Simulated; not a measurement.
# Thermal expansion of MgS

Niningerite (MgS) in the cubic space group Fm3̄m; a = 5.230 Å. Computed with PBE phonons from the program in the quasi-harmonic approximation.

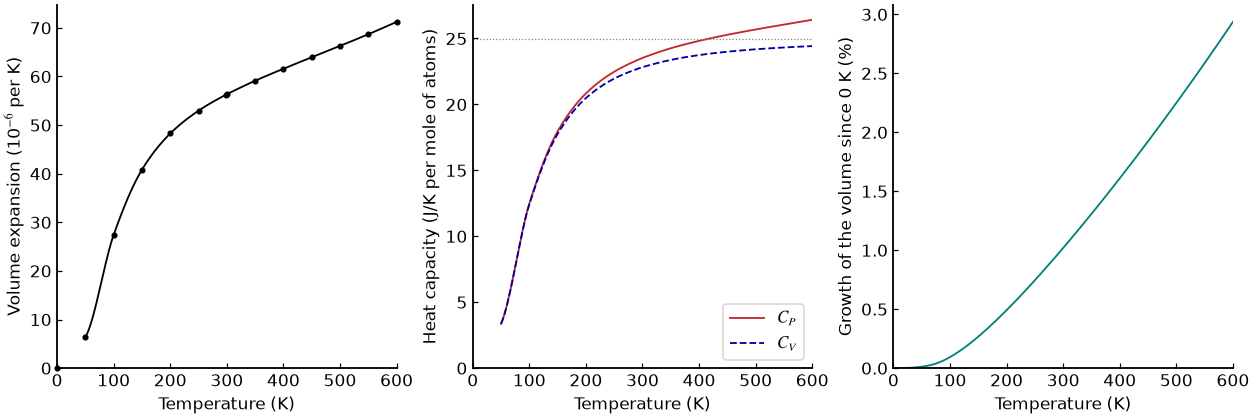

At 300 K the volume grows by 56.4 × 10⁻⁶ per kelvin, which is 18.8 × 10⁻⁶ for a length. At 600 K the heat capacity at constant pressure exceeds that at constant volume by 2.0 J/K per mole of atoms. From 0 to 600 K the volume grows by 2.94 % in all. These are quasi-harmonic values: phonons at several volumes, no other anharmonic effects.

Measured cost: 4 min on 4 threads of Intel Xeon Platinum 8488C (Sapphire Rapids), shared host (DFPT phonons and thermal expansion, PBE, MgS, 2 atoms, k-mesh 8×8×8, cutoff 487.2 eV, q-mesh 4×4×4).
